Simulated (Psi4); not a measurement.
**A workflow on H2CO (formaldehyde)**

We compute a geometry optimisation (singlet H2CO, wB97X-D/cc-pVDZ), then the energy (doublet CH2O+, U-wB97X-D/cc-pVDZ), then a structure relaxation (doublet CH2O+, U-wB97X-D/cc-pVDZ), then a single-point energy (singlet H2CO, wB97X-D/cc-pVDZ) of CH2O. 

The results are computed with Psi4 1.11.

**The experiment to reproduce.**

NIST CCCBDB quotes, for the gas: adiabatic ionisation energy 10.88 eV; dipole moment 2.33 D.

How close the calculation comes is told below.

### Step 1. Starting point

H2CO: 4 atoms, total charge 0, spin state singlet. As SMILES, `C=O`. Geometry: relaxed at PBE0-D4/def2-TZVP. The run starts from this shape.

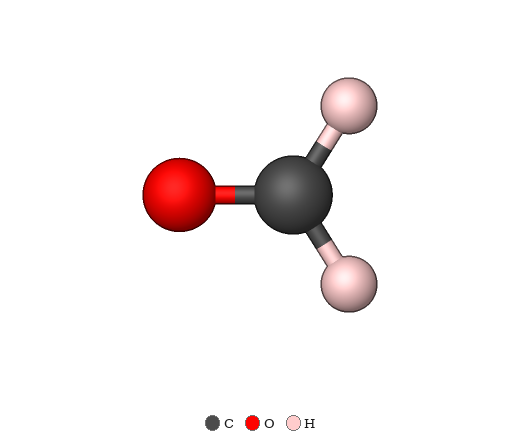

Viewed from a chosen angle; carbon dark grey, oxygen red, hydrogen pink.

### Step 2. A geometry optimisation at wB97X-D/cc-pVDZ (density fitting) (run 1)

ch2o.dat reads:

```
memory 1.6 GB

molecule system {
  C     -0.002800    -0.002200    -0.003300
  O      0.692000     0.544400     0.801300
  H     -0.544800     0.559700    -0.790500
  H     -0.144300    -1.101900    -0.007500
  symmetry c1
}

set globals {
  basis cc-pVDZ
}

e = opt("wb97x-d")
```

Run with:

```bash
$ psi4 -n 1 ch2o.dat ch2o.out
```

ch2o.out:

```text
[...]
  Running in c1 symmetry.
[...]
  Nuclear repulsion =   31.458073186441517
[...]
  Multiplicity = 1
[...]
  Nalpha       = 8
  Nbeta        = 8
[...]
    Number of basis functions: 38
[...]
   @DF-RKS iter   1:  -114.39478820360617   -4.89742e-01   1.11530e-02 DIIS/ADIIS
[...]
   @DF-RKS iter   8:  -114.46879271569003   -1.71951e-12   5.92918e-09 DIIS
[...]
  @DF-RKS Final Energy:  -114.46879271569003
   => Energetics <=
    Nuclear Repulsion Energy =             31.2898798611037030
    One-Electron Energy =                -217.5442718497308761
    Two-Electron Energy =                  81.9811135281421173
    DFT Exchange-Correlation Energy =     -10.1953220493860961
    Empirical Dispersion Energy =          -0.0001922058188907
    VV10 Nonlocal Energy =                  0.0000000000000000
    Total Energy =                       -114.4687927156900287
[...]
  -Total Gradient:
     Atom            X                  Y                   Z
    ------   -----------------  -----------------  -----------------
       1       -0.000092614718    -0.000086640739    -0.000138820020
       2        0.000121907430     0.000100862225     0.000151733710
       3        0.000049268099     0.000078554996     0.000062347483
       4        0.000063183513     0.000019181391     0.000089818027
[...]
    Final optimized geometry and variables:
    Molecular point group: c1
    Full point group: C1
    Geometry (in Angstrom), charge = 0, multiplicity = 1:
    C           -0.348611478425    -0.274289507263    -0.403741445146
    O            0.349205553756     0.274747970138     0.404410140460
    H           -0.896827493576     0.287380438796    -1.198821562251
    H           -0.494460905768    -1.381911931690    -0.412180619942
    Psi4 run time: 0:00:14.94
[...]
```

Standard output:

```text
Optimizer: Optimization complete!
```

It took 17 s on 1 thread of Intel Xeon Platinum 8259CL at 2.50GHz (Skylake/Cascade Lake), shared host; peak memory 0.34 GiB.

Step by step:

```tsv
step	energy from the first frame kept (eV)	largest force (eV/Å)
0	0.0000	0.5596
1	-0.0041	0.0250
2	-0.0026	0.2214
3	-0.0041	0.0113
```

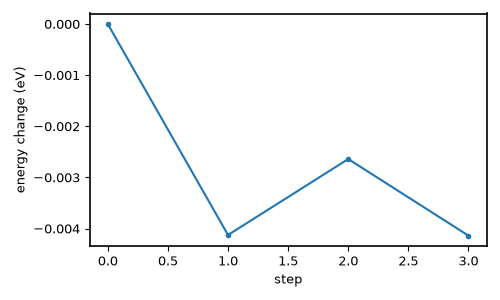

Energy along the run.

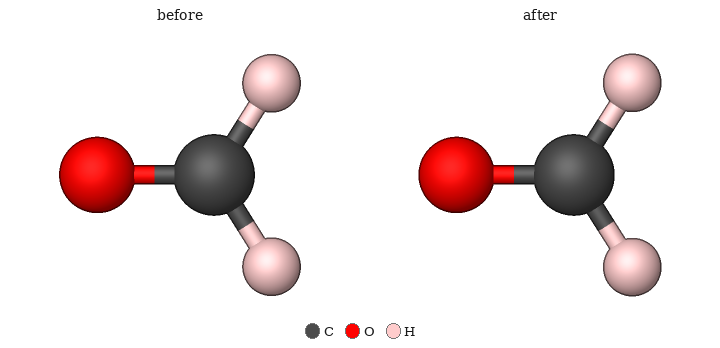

Before and after, at one scale.

After the run. Bond lengths: C1–O2 1.201 Å, C1–H3 1.117 Å, C1–H4 1.117 Å. Angles: O2–C1–H3 122.3°, O2–C1–H4 122.3°, H3–C1–H4 115.4°.

### Step 3. The doublet cation: the energy at U-wB97X-D/cc-pVDZ (density fitting) (run 2)

input.inp reads:

```
memory 1600 mb

molecule mol {
  1 2
  C     -0.004053    -0.003225    -0.004786
  O      0.693764     0.545812     0.803366
  H     -0.552269     0.558445    -0.799866
  H     -0.149903    -1.110848    -0.013225
  symmetry c1
}

set {
  basis cc-pVDZ
  reference uks
}

energy_value, wavefunction = energy("wb97x-d", return_wfn=True)
```

Run with:

```bash
$ psi4 -i input.inp -o input.out -n 1
```

input.out:

```text
[...]
  Running in c1 symmetry.
[...]
  Nuclear repulsion =   31.289876952210864
[...]
  Multiplicity = 2
[...]
  Nalpha       = 8
  Nbeta        = 7
[...]
    Number of basis functions: 38
[...]
   @DF-UKS iter   1:  -114.04783245532956   -1.58392e-01   5.05575e-03 DIIS/ADIIS
[...]
   @DF-UKS iter  10:  -114.07658898704588   -3.45538e-08   6.43804e-07 DIIS
[...]
   @S^2 Observed:                7.589972307E-01
[...]
  @DF-UKS Final Energy:  -114.07658898704588
   => Energetics <=
    Nuclear Repulsion Energy =             31.2898769522108644
    One-Electron Energy =                -211.4086676989152238
    Two-Electron Energy =                  76.0128400237058059
    DFT Exchange-Correlation Energy =      -9.9704460580302783
    Empirical Dispersion Energy =          -0.0001922060170627
    VV10 Nonlocal Energy =                  0.0000000000000000
    Total Energy =                       -114.0765889870458807
[...]
 Multipole Moments:
 ------------------------------------------------------------------------------------
     Multipole            Electronic (a.u.)      Nuclear  (a.u.)        Total (a.u.)
 ------------------------------------------------------------------------------------
 L = 1.  Multiply by 2.5417464519 to convert [e a0] to [Debye]
 Dipole X            :          0.4858913           -1.3026129           -0.8167217
 Dipole Y            :          0.3822222           -1.0247697           -0.6425475
 Dipole Z            :          0.5625600           -1.5083223           -0.9457623
 Magnitude           :                                                    1.4051220
[...]
```

It took 7.5 s on 1 thread of Intel Xeon Platinum 8259CL at 2.50GHz (Skylake/Cascade Lake), shared host; peak memory 0.32 GiB.

### Step 4. The doublet cation: a structure relaxation at U-wB97X-D/cc-pVDZ (density fitting) (run 3)

ch2o.dat reads:

```
memory 1600 MB

molecule {
  1 2
  C     -0.004053    -0.003225    -0.004786
  O      0.693764     0.545812     0.803366
  H     -0.552269     0.558445    -0.799866
  H     -0.149903    -1.110848    -0.013225
  symmetry c1
}

set {
  basis     cc-pVDZ
  reference uks
}

e_tot = optimize('wb97x-d')
print_variables()
```

Run with:

```bash
$ psi4 -n 1 ch2o.dat ch2o.out
```

ch2o.out:

```text
[...]
  Running in c1 symmetry.
[...]
  Nuclear repulsion =   31.289876952210864
[...]
  Multiplicity = 2
[...]
  Nalpha       = 8
  Nbeta        = 7
[...]
    Number of basis functions: 38
[...]
   @DF-UKS iter   1:  -114.04783245532956   -1.58392e-01   5.05575e-03 DIIS/ADIIS
[...]
   @DF-UKS iter   9:  -114.07742216284977   -7.24754e-13   3.07177e-09 DIIS
[...]
   @S^2 Observed:                7.586097029E-01
[...]
  @DF-UKS Final Energy:  -114.07742216284977
   => Energetics <=
    Nuclear Repulsion Energy =             31.4710774578075707
    One-Electron Energy =                -211.7702995616527346
    Two-Electron Energy =                  76.1957192905169904
    DFT Exchange-Correlation Energy =      -9.9737176989703045
    Empirical Dispersion Energy =          -0.0002016505513000
    VV10 Nonlocal Energy =                  0.0000000000000000
    Total Energy =                       -114.0774221628497713
[...]
  -Total Gradient:
     Atom            X                  Y                   Z
    ------   -----------------  -----------------  -----------------
       1        0.000172180189     0.000156754098     0.000244566237
       2       -0.000028468741    -0.000029212378    -0.000047428890
       3        0.000059086661     0.000072292704     0.000047664544
       4        0.000072488179     0.000016690302     0.000073865611
[...]
```

On the terminal:

```text
Optimizer: Optimization complete!
```

Wall time 42 s (1 thread of Intel Xeon Platinum 8259CL at 2.50GHz (Skylake/Cascade Lake), shared host); peak memory 0.34 GiB.

The path in brief:

```tsv
step	energy from the first frame kept (eV)	largest force (eV/Å)
0	0.0000	1.0249
1	-0.0205	0.1161
2	-0.0207	0.2846
3	-0.0115	0.4976
4	-0.0183	0.3329
5	-0.0227	0.0545
6	-0.0227	0.0174
```

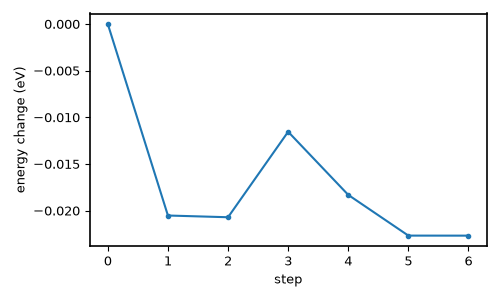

Energy along the run.

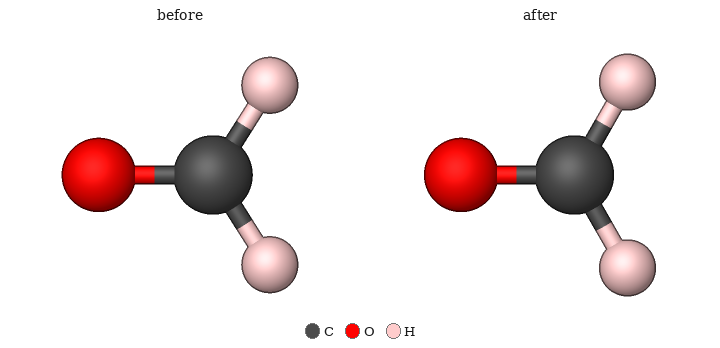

Before and after, at one scale.

After the run. Bond lengths: C1–O2 1.191 Å, C1–H3 1.126 Å, C1–H4 1.126 Å. Angles: O2–C1–H3 119.7°, O2–C1–H4 119.7°, H3–C1–H4 120.6°.

### Step 5. A single-point energy at wB97X-D/cc-pVDZ (density fitting) (run 4)

ch2o.inp reads:

```
memory 1600 MB

molecule geom {
  0 1
  C     -0.00476022    -0.00377000    -0.00559359
  O      1.30301530     1.02513863     1.50887639
  H     -1.01082206     1.14736233    -1.48489577
  H     -0.22349980    -2.11899337     0.05434852
  units bohr
}

set {
  reference rks
}

E, wfn = energy("wb97x-d/cc-pVDZ", return_wfn=True)
```

Run with:

```bash
$ psi4 -n 1 ch2o.inp ch2o.out
```

ch2o.out:

```text
[...]
  Running in c1 symmetry.
[...]
  Nuclear repulsion =   31.471083460952595
[...]
  Multiplicity = 1
[...]
  Nalpha       = 8
  Nbeta        = 8
[...]
    Number of basis functions: 38
[...]
   @DF-RKS iter   1:  -114.39114890598890   -4.87385e-01   1.13712e-02 ADIIS/DIIS
[...]
   @DF-RKS iter   8:  -114.46763605801658   -1.40072e-09   2.56793e-07 DIIS
[...]
    Orbital Energies [Eh]
    ---------------------
    Doubly Occupied:
       1A    -19.276794     2A    -10.396726     3A     -1.169055
       4A     -0.718040     5A     -0.586449     6A     -0.534222
       7A     -0.487618     8A     -0.345711
[...]
  @DF-RKS Final Energy:  -114.46763605801658
   => Energetics <=
    Nuclear Repulsion Energy =             31.4710834609525953
    One-Electron Energy =                -217.9103776151537772
    Two-Electron Energy =                  82.1705605244384998
    DFT Exchange-Correlation Energy =     -10.1987007777333858
    Empirical Dispersion Energy =          -0.0002016505205246
    VV10 Nonlocal Energy =                  0.0000000000000000
    Total Energy =                       -114.4676360580165806
[...]
 Multipole Moments:
 ------------------------------------------------------------------------------------
     Multipole            Electronic (a.u.)      Nuclear  (a.u.)        Total (a.u.)
 ------------------------------------------------------------------------------------
 L = 1.  Multiply by 2.5417464519 to convert [e a0] to [Debye]
 Dipole X            :          0.7686769           -1.2567002           -0.4880234
 Dipole Y            :          0.6049481           -0.9889389           -0.3839908
 Dipole Z            :          0.8905493           -1.4557749           -0.5652256
 Magnitude           :                                                    0.8396998
[...]
```

Wall time 6.6 s (1 thread of Intel Xeon Platinum 8259CL at 2.50GHz (Skylake/Cascade Lake), shared host); peak memory 0.32 GiB.

### Step 6. Summary of results

```
                                                               quantity          value
                        run 1, wB97X-D/cc-pVDZ: total energy at the end  -114.46879 Eh
                                  run 1, wB97X-D/cc-pVDZ: dipole moment         2.20 D
                                    run 1, wB97X-D/cc-pVDZ: HOMO energy       -9.47 eV
                                    run 1, wB97X-D/cc-pVDZ: LUMO energy        1.08 eV
                                  run 1, wB97X-D/cc-pVDZ: HOMO–LUMO gap       10.55 eV
                              run 1, wB97X-D/cc-pVDZ: dispersion energy   -0.50 kJ/mol
                                    doublet cation, run 2: total energy  -114.07659 Eh
              doublet cation, run 2: HOMO energy (highest over α and β)      -21.05 eV
               doublet cation, run 2: LUMO energy (lowest over α and β)      -11.85 eV
                               doublet cation, run 2: dispersion energy   -0.50 kJ/mol
                                            doublet cation, run 2: ⟨S²⟩          0.759
                         doublet cation, run 3: total energy at the end  -114.07742 Eh
              doublet cation, run 3: HOMO energy (highest over α and β)      -21.02 eV
               doublet cation, run 3: LUMO energy (lowest over α and β)      -11.81 eV
                               doublet cation, run 3: dispersion energy   -0.53 kJ/mol
                                            doublet cation, run 3: ⟨S²⟩          0.759
                                   run 4, wB97X-D/cc-pVDZ: total energy  -114.46764 Eh
                                  run 4, wB97X-D/cc-pVDZ: dipole moment         2.13 D
                                    run 4, wB97X-D/cc-pVDZ: HOMO energy       -9.41 eV
                                    run 4, wB97X-D/cc-pVDZ: LUMO energy        1.19 eV
                                  run 4, wB97X-D/cc-pVDZ: HOMO–LUMO gap       10.60 eV
                              run 4, wB97X-D/cc-pVDZ: dispersion energy   -0.53 kJ/mol
adiabatic ionisation energy (to the doublet cation, no zero-point term)      10.650 eV
```

The adiabatic ionisation energy (to the doublet cation, no zero-point term) is 10.65 eV (1028 kJ/mol). The measured adiabatic value is 10.88 eV (NIST CCCBDB), which includes the change in zero-point energy. The optimisation (run 1, wB97X-D/cc-pVDZ) took 4 steps and changed the energy by -0.004 eV. At wB97X-D/cc-pVDZ: Experiment gives 2.33 D for the dipole moment (NIST CCCBDB), so the computed value is 0.13 D (6 %) too low. The optimisation (doublet cation, run 3) took 7 steps and changed the energy by -0.023 eV.
